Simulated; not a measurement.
## Geometry relaxation, with input and output: Ir (part 1 of 2)

- system: Ir (P6/mmm, 3 atoms in the cell)
- method: DFT, PBEsol, dispersion d3bj, plane waves, PAW, Ueff = 6 eV on Ir d, no spin polarisation

The structure was made by swapping elements on the sites of another compound; it need not be a known phase.

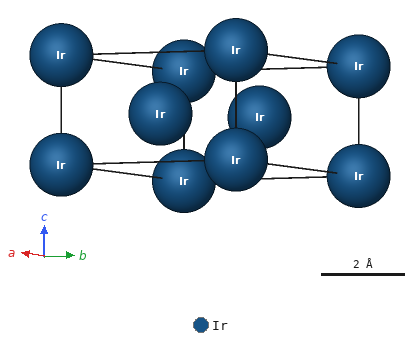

**Figure 1.** The input geometry (spheres-only view of the cell of the calculation, seen at an oblique angle).

## The input
```yaml
crystal:
  lattice:
    - [4.3344554766, 0.0, 0.0]
    - [-2.1672277383, 3.7537485543, 0.0]
    - [0.0, 0.0, 2.6708390405]
  atoms:
    - { symbol: Ir, position: [0.6666666667, 0.3333333333, 0.5] }
    - { symbol: Ir, position: [0.3333333333, 0.6666666667, 0.5] }
    - { symbol: Ir, position: [0.0, 0.0, 0.0] }
basis:
  ecutwfc: 420
kpoints:
  mp_grid: { grid: [12, 12, 16] }
hamiltonian:
  xc: pbesol
  hubbard: { sites: [{ species: Ir, l: d, u_eff: 6.0 }], double_counting: fll }
  dispersion: d3bj
scf:
  occupations: { method: gaussian, width: 0.1 }
output:
  forces: true
  eigenvalues: true
  stress: true
relax:
  adjacent_minimum: "off"
  f_tol: 0.01
  max_steps: 60
  cell: { stress_tol: 0.1 }
```

Launch command:
```bash
dft run input.yaml --threads 1 --pin off --max-ram 2560MiB --backend cpu --events-out ev --progress --plain --runs-dir out
```

## The program's output
```
Ir: projections on atomic orbitals take those of the free atom [Kr 4d10 4f14] 5s2 5p6 5d7 6s2, of charge +0.00 (hamiltonian.pseudopotentials.projection_atoms); the dataset's partial waves leave at most 8.4e-5 of an orbital's norm unspanned inside its sphere
Engine: dft, x86_64-unknown-linux-gnu
Pseudopotentials: kind: paw
Pseudopotential: Ir, paw, valence charge 17, recommended cutoff 420 eV (normal), Ir.paw
Functional definition: PBEsol
  exchange = pbesol_x
  correlation = pbesol_c
Crystal: 3 atoms, lattice volume = 43.456 Å³
Basis set: ecut = 420 eV, 903 PW (Γ), exchange–correlation on 60×60×36 points (8 copies of the dense FFT grid, shifted against one another)
Bands: 31, of which v1, the nominal top of the filled ones, is band 26 counted from 1 (25 counted from 0)
Symmetry: 24 space group operations
Space group: P6/mmm (ITA 191), of the structure as read, at distance tolerance 3.5e-5 Å
k-points: 171 of 2304
Non-local potential: Ir, projectors of the file, l = 0: 3, l = 1: 2, l = 2: 2, l = 3: 1
PAW form: soft (Blöchl's): semilocal exchange-correlation on the pseudo side does not see the compensation charge
PAW frozen core: Ir, regenerated for the run's functional, and the local potential with it (the file was generated under x = pbe(κ = 0.804, μ = 0.2195149727645171), c = pbe(β = 0.06672455060314922))
PAW one-centre angular grid: Ir, 590 points (default); XC on 64 Gauss nodes
Initial density: superposition of atomic densities (chi_scale 0.1, normalization cell)
Initial wavefunctions: pseudopotential atomic-orbital guess
Functional: x = pbesol(κ = 0.804, μ = 0.12345679012345678), c = pbesol(β = 0.046)
iter 1 solved again at ethr=6.35e-4 eV; its pass at ethr=3.10e-3 eV (dr2=3.24e-1 eV) is discarded
SCF iter   1: F=—  HF=-35382.552494 eV  |F-HF|=—  |Δ(HF+E_count)|=         —  Δρ=3.45e-2  dr2=3.26e-1  ethr=6.35e-4  ⟨swp⟩=1.0  Hψ=24013  notcnv=0
preconditioner: auto → none  [metal: Δε(μ)=0.002 eV  Ē_g=7.663 eV  σ=0.100 eV  W_gap=0.01  n_scr=8 (ndim 8)  ℏωp=29.3 eV  f_vac=0.000  D(μ)=4.69/eV (n_scr^D=56)  sad-step TF]
SCF iter   2: F=—  HF=-35383.137581 eV  |F-HF|=—  |Δ(HF+E_count)|=   5.85e-1  Δρ=2.01e-2  dr2=5.98e-2  ethr=6.35e-4  ⟨swp⟩=2.2  Hψ=7922  notcnv=0
SCF iter   3: F=—  HF=-35383.748191 eV  |F-HF|=—  |Δ(HF+E_count)|=   6.11e-1  Δρ=5.51e-2  dr2=2.90e0  ethr=1.17e-4  ⟨swp⟩=2.0  Hψ=11038  notcnv=0  defer=91  recentre
SCF iter   4: F=—  HF=-35383.471323 eV  |F-HF|=—  |Δ(HF+E_count)|=   2.77e-1  Δρ=1.28e-2  dr2=1.33e-1  ethr=1.17e-4  ⟨swp⟩=2.2  Hψ=10796  notcnv=0  defer=123
SCF iter   5: F=—  HF=-35383.468182 eV  |F-HF|=—  |Δ(HF+E_count)|=   3.14e-3  Δρ=3.96e-3  dr2=1.72e-3  ethr=1.17e-4  ⟨swp⟩=1.2  Hψ=6437  notcnv=0  defer=44
SCF iter   6: F=—  HF=-35383.476762 eV  |F-HF|=—  |Δ(HF+E_count)|=   8.58e-3  Δρ=2.08e-3  dr2=1.92e-3  ethr=3.36e-6  ⟨swp⟩=2.0  Hψ=9551  notcnv=0  defer=44
SCF iter   7: F=—  HF=-35383.477197 eV  |F-HF|=—  |Δ(HF+E_count)|=   4.35e-4  Δρ=8.37e-4  dr2=5.21e-4  ethr=3.36e-6  ⟨swp⟩=1.9  Hψ=8671  notcnv=0  defer=44
SCF iter   8: F=—  HF=-35383.477220 eV  |F-HF|=—  |Δ(HF+E_count)|=   2.25e-5  Δρ=4.07e-4  dr2=6.91e-5  ethr=1.02e-6  ⟨swp⟩=1.1  Hψ=5186  notcnv=0  defer=44
SCF iter   9: F=—  HF=-35383.477267 eV  |F-HF|=—  |Δ(HF+E_count)|=   4.78e-5  Δρ=1.92e-4  dr2=1.23e-5  ethr=1.36e-7  ⟨swp⟩=2.4  Hψ=7628  notcnv=0  defer=44
SCF iter  10: F=—  HF=-35383.477281 eV  |F-HF|=—  |Δ(HF+E_count)|=   1.37e-5  Δρ=9.03e-5  dr2=6.30e-6  ethr=2.41e-8  ⟨swp⟩=2.3  Hψ=8156  notcnv=0  defer=45
SCF iter  11: F=—  HF=-35383.477282 eV  |F-HF|=—  |Δ(HF+E_count)|=   4.85e-7  Δρ=3.61e-5  dr2=1.07e-6  ethr=1.24e-8  ⟨swp⟩=2.3  Hψ=8422  notcnv=0  defer=45
SCF iter  12: F=-35383.477282 eV  HF=-35383.477282 eV  |F-HF|=2.21e-8  |Δ(HF+E_count)|=   3.74e-9  Δρ=7.83e-6  dr2=3.89e-8  ethr=1.96e-10  ⟨swp⟩=4.9  Hψ=19563  notcnv=0
SCF 1 converged in 12 iterations: F = -35383.477282 eV  dr2 = 3.89e-8
  greatest PAW one-centre occupation: 1.000 electrons in one spin orbital (limit 2), on the Ir atom at site 1 (counted from 0), in its partial waves of l = 0
relax step   1: F+E_penalty+E_count = -35383.47728162 eV  Δ(F+E_penalty+E_count) = +0.000e0 eV  max|allowed force component| = 1.455e-17 eV/Å  Δτ_max = 0.0000 Å  P = -8.554 GPa  Ω = 43.456 Å³  (12 SCF iters, dr2 threshold 1.00e-7 eV, accepted)
Crystal: 3 atoms, lattice volume = 40.427 Å³
Basis set: ecut = 420 eV, 783 PW (Γ), exchange–correlation on 60×60×36 points (8 copies of the dense FFT grid, shifted against one another)
Initial density: handed on by an earlier stage of this run
Initial wavefunctions: those handed on with the density
iter 1 solved again at ethr=4.77e-6 eV; its pass at ethr=3.10e-3 eV (dr2=2.43e-3 eV) is discarded
SCF iter   1: F=—  HF=-35383.392783 eV  |F-HF|=—  |Δ(HF+E_count)|=         —  Δρ=3.52e-3  dr2=2.73e-3  ethr=4.77e-6  ⟨swp⟩=2.4  Hψ=28256  notcnv=0
preconditioner: auto → none  [metal: Δε(μ)=0.013 eV  Ē_g=8.614 eV  σ=0.100 eV  W_gap=0.07  n_scr=8 (ndim 8)  ℏωp=30.3 eV  f_vac=0.000  D(μ)=3.51/eV (n_scr^D=44)]
SCF iter   2: F=—  HF=-35383.395056 eV  |F-HF|=—  |Δ(HF+E_count)|=   2.27e-3  Δρ=3.77e-3  dr2=9.47e-3  ethr=4.77e-6  ⟨swp⟩=2.0  Hψ=8034  notcnv=0  recentre
SCF iter   3: F=—  HF=-35383.395156 eV  |F-HF|=—  |Δ(HF+E_count)|=   9.96e-5  Δρ=3.72e-3  dr2=1.00e-2  ethr=4.77e-6  ⟨swp⟩=2.0  Hψ=8033  notcnv=0
SCF iter   4: F=—  HF=-35383.395149 eV  |F-HF|=—  |Δ(HF+E_count)|=   6.78e-6  Δρ=1.18e-3  dr2=1.43e-4  ethr=4.77e-6  ⟨swp⟩=2.0  Hψ=6811  notcnv=0
SCF iter   5: F=—  HF=-35383.395933 eV  |F-HF|=—  |Δ(HF+E_count)|=   7.84e-4  Δρ=4.65e-4  dr2=2.44e-5  ethr=2.81e-7  ⟨swp⟩=2.0  Hψ=9456  notcnv=0
SCF iter   6: F=—  HF=-35383.396009 eV  |F-HF|=—  |Δ(HF+E_count)|=   7.63e-5  Δρ=1.62e-4  dr2=4.21e-6  ethr=4.78e-8  ⟨swp⟩=2.0  Hψ=9546  notcnv=0
SCF iter   7: F=—  HF=-35383.396017 eV  |F-HF|=—  |Δ(HF+E_count)|=   7.58e-6  Δρ=6.43e-5  dr2=8.38e-7  ethr=8.26e-9  ⟨swp⟩=2.3  Hψ=8509  notcnv=0
SCF iter   8: F=-35383.396019 eV  HF=-35383.396019 eV  |F-HF|=8.92e-8  |Δ(HF+E_count)|=   1.76e-6  Δρ=2.69e-5  dr2=1.18e-7  ethr=5.88e-10  ⟨swp⟩=5.0  Hψ=20364  notcnv=0
SCF 2 converged in 8 iterations: F = -35383.396019 eV  dr2 = 1.18e-7
relax step   2: F+E_penalty+E_count = -35383.39601891 eV  Δ(F+E_penalty+E_count) = +8.126e-2 eV  max|allowed force component| = 1.542e-17 eV/Å  Δτ_max = 0.0000 Å  P = +19.220 GPa  Ω = 40.427 Å³  energy of the carried Pulay correction = +1.284e-3 eV  (8 SCF iters, dr2 threshold 3.00e-7 eV, rejected (line search))
Crystal: 3 atoms, lattice volume = 42.475 Å³
Basis set: ecut = 420 eV, 795 PW (Γ), exchange–correlation on 60×60×36 points (8 copies of the dense FFT grid, shifted against one another)
iter 1 solved again at ethr=1.86e-6 eV; its pass at ethr=3.10e-3 eV (dr2=9.47e-4 eV) is discarded
SCF iter   1: F=—  HF=-35383.507778 eV  |F-HF|=—  |Δ(HF+E_count)|=         —  Δρ=2.23e-3  dr2=1.02e-3  ethr=1.86e-6  ⟨swp⟩=1.6  Hψ=27580  notcnv=0
preconditioner: auto → none  [metal: Δε(μ)=0.006 eV  Ē_g=8.123 eV  σ=0.100 eV  W_gap=0.03  n_scr=8 (ndim 8)  ℏωp=29.6 eV  f_vac=0.000  D(μ)=3.87/eV (n_scr^D=44)]
SCF iter   2: F=—  HF=-35383.508611 eV  |F-HF|=—  |Δ(HF+E_count)|=   8.33e-4  Δρ=1.98e-3  dr2=2.34e-3  ethr=1.86e-6  ⟨swp⟩=2.0  Hψ=7585  notcnv=0
SCF iter   3: F=—  HF=-35383.510344 eV  |F-HF|=—  |Δ(HF+E_count)|=   1.73e-3  Δρ=4.07e-3  dr2=1.56e-2  ethr=1.86e-6  ⟨swp⟩=2.0  Hψ=8904  notcnv=0  recentre
SCF iter   4: F=—  HF=-35383.508843 eV  |F-HF|=—  |Δ(HF+E_count)|=   1.50e-3  Δρ=8.01e-4  dr2=9.31e-5  ethr=1.86e-6  ⟨swp⟩=2.0  Hψ=7665  notcnv=0
SCF iter   5: F=—  HF=-35383.509125 eV  |F-HF|=—  |Δ(HF+E_count)|=   2.82e-4  Δρ=3.91e-4  dr2=1.54e-5  ethr=1.83e-7  ⟨swp⟩=2.9  Hψ=9858  notcnv=0
SCF iter   6: F=—  HF=-35383.509222 eV  |F-HF|=—  |Δ(HF+E_count)|=   9.67e-5  Δρ=1.08e-4  dr2=1.42e-6  ethr=3.02e-8  ⟨swp⟩=2.0  Hψ=9668  notcnv=0
SCF iter   7: F=—  HF=-35383.509230 eV  |F-HF|=—  |Δ(HF+E_count)|=   8.74e-6  Δρ=5.26e-5  dr2=6.78e-7  ethr=2.79e-9  ⟨swp⟩=2.3  Hψ=9597  notcnv=0
SCF iter   8: F=—  HF=-35383.509232 eV  |F-HF|=—  |Δ(HF+E_count)|=   1.20e-6  Δρ=2.56e-5  dr2=1.13e-7  ethr=1.33e-9  ⟨swp⟩=2.1  Hψ=8166  notcnv=0
SCF iter   9: F=—  HF=-35383.509232 eV  |F-HF|=—  |Δ(HF+E_count)|=   3.54e-7  Δρ=7.08e-6  dr2=2.26e-8  ethr=2.22e-10  ⟨swp⟩=2.0  Hψ=9420  notcnv=0
SCF iter  10: F=—  HF=-35383.509232 eV  |F-HF|=—  |Δ(HF+E_count)|=   7.28e-9  Δρ=2.33e-6  dr2=1.68e-9  ethr=4.44e-11  ⟨swp⟩=2.1  Hψ=8028  notcnv=0
SCF iter  11: F=—  HF=-35383.509232 eV  |F-HF|=—  |Δ(HF+E_count)|=   1.27e-9  Δρ=1.85e-6  dr2=2.88e-9  ethr=3.30e-12  ⟨swp⟩=2.0  Hψ=9419  notcnv=0
SCF iter  12: F=-35383.509232 eV  HF=-35383.509232 eV  |F-HF|=0.00e0  |Δ(HF+E_count)|=  2.18e-10  Δρ=2.11e-7  dr2=1.41e-11  ethr=1.00e-12  ⟨swp⟩=2.9  Hψ=18869  notcnv=0
SCF 3 converged in 12 iterations: F = -35383.509232 eV  dr2 = 1.41e-11
relax step   3: F+E_penalty+E_count = -35383.50923204 eV  Δ(F+E_penalty+E_count) = -3.195e-2 eV  max|allowed force component| = 2.139e-17 eV/Å  Δτ_max = 0.0000 Å  P = -0.912 GPa  Ω = 42.475 Å³  energy of the carried Pulay correction = +4.052e-4 eV  (12 SCF iters, accepted)
Crystal: 3 atoms, lattice volume = 42.355 Å³
iter 1 solved again at ethr=8.89e-9 eV; its pass at ethr=3.10e-3 eV (dr2=4.54e-6 eV) is discarded
SCF iter   1: F=—  HF=-35383.509695 eV  |F-HF|=—  |Δ(HF+E_count)|=         —  Δρ=1.92e-4  dr2=9.18e-6  ethr=8.89e-9  ⟨swp⟩=3.0  Hψ=26664  notcnv=0
preconditioner: auto → none  [metal: Δε(μ)=0.007 eV  Ē_g=8.162 eV  σ=0.100 eV  W_gap=0.04  n_scr=8 (ndim 8)  ℏωp=29.6 eV  f_vac=0.000  D(μ)=3.79/eV (n_scr^D=44)]
SCF iter   2: F=—  HF=-35383.509695 eV  |F-HF|=—  |Δ(HF+E_count)|=   3.11e-7  Δρ=9.07e-5  dr2=1.58e-6  ethr=8.89e-9  ⟨swp⟩=2.0  Hψ=8234  notcnv=0
SCF iter   3: F=—  HF=-35383.509699 eV  |F-HF|=—  |Δ(HF+E_count)|=   4.07e-6  Δρ=1.56e-4  dr2=2.01e-5  ethr=5.88e-10  ⟨swp⟩=5.6  Hψ=20546  notcnv=0  recentre
SCF iter   4: F=—  HF=-35383.509699 eV  |F-HF|=—  |Δ(HF+E_count)|=   8.44e-7  Δρ=8.33e-5  dr2=5.58e-6  ethr=3.10e-9  ⟨swp⟩=2.0  Hψ=8624  notcnv=0
SCF iter   5: F=-35383.509699 eV  HF=-35383.509699 eV  |F-HF|=8.75e-9  |Δ(HF+E_count)|=   2.83e-7  Δρ=1.97e-5  dr2=8.91e-8  ethr=5.88e-10  ⟨swp⟩=2.7  Hψ=18648  notcnv=0
SCF 4 converged in 5 iterations: F = -35383.509699 eV  dr2 = 8.91e-8
relax step   4: F+E_penalty+E_count = -35383.50969880 eV  Δ(F+E_penalty+E_count) = -4.668e-4 eV  max|allowed force component| = 1.600e-17 eV/Å  Δτ_max = 0.0000 Å  P = +0.088 GPa  Ω = 42.355 Å³  energy of the carried Pulay correction = +4.545e-4 eV  (5 SCF iters, dr2 threshold 3.00e-7 eV, accepted)
Crystal: 3 atoms, lattice volume = 42.364 Å³
iter 1 solved again at ethr=7.18e-10 eV; its pass at ethr=3.10e-3 eV (dr2=3.66e-7 eV) is discarded
SCF iter   1: F=—  HF=-35383.509698 eV  |F-HF|=—  |Δ(HF+E_count)|=         —  Δρ=2.75e-5  dr2=3.37e-7  ethr=7.18e-10  ⟨swp⟩=2.2  Hψ=22647  notcnv=0
preconditioner: auto → none  [metal: Δε(μ)=0.005 eV  Ē_g=8.160 eV  σ=0.100 eV  W_gap=0.03  n_scr=8 (ndim 8)  ℏωp=29.6 eV  f_vac=0.000  D(μ)=3.79/eV (n_scr^D=44)]
SCF iter   2: F=—  HF=-35383.509699 eV  |F-HF|=—  |Δ(HF+E_count)|=   3.36e-7  Δρ=5.91e-5  dr2=3.29e-6  ethr=6.61e-10  ⟨swp⟩=2.0  Hψ=8137  notcnv=0  recentre
SCF iter   3: F=—  HF=-35383.509698 eV  |F-HF|=—  |Δ(HF+E_count)|=   3.33e-7  Δρ=1.36e-5  dr2=4.01e-8  ethr=6.61e-10  ⟨swp⟩=2.0  Hψ=7502  notcnv=0
SCF iter   4: F=-35383.509698 eV  HF=-35383.509698 eV  |F-HF|=1.95e-9  |Δ(HF+E_count)|=   2.71e-8  Δρ=2.70e-6  dr2=9.04e-10  ethr=6.20e-11  ⟨swp⟩=3.9  Hψ=15538  notcnv=0
SCF 5 converged in 4 iterations: F = -35383.509698 eV  dr2 = 9.04e-10
relax step   5: F+E_penalty+E_count = -35383.50969824 eV  Δ(F+E_penalty+E_count) = +5.601e-7 eV  max|allowed force component| = 2.139e-17 eV/Å  Δτ_max = 0.0000 Å  P = +0.007 GPa  Ω = 42.364 Å³  energy of the carried Pulay correction = +4.506e-4 eV  (4 SCF iters, dr2 threshold 3.16e-8 eV, accepted)
Initial wavefunctions: pseudopotential atomic-orbital guess (no wavefunctions were taken with the density)
iter 1 solved again at ethr=3.01e-8 eV; its pass at ethr=3.10e-3 eV (dr2=1.53e-5 eV) is discarded
```

The run behind this (3 atoms in its input) took 94 s (wall time) on one thread of Intel Xeon Platinum 8488C (Sapphire Rapids), with a peak memory of 0.63 GiB. The host was shared, and the program was a development build.
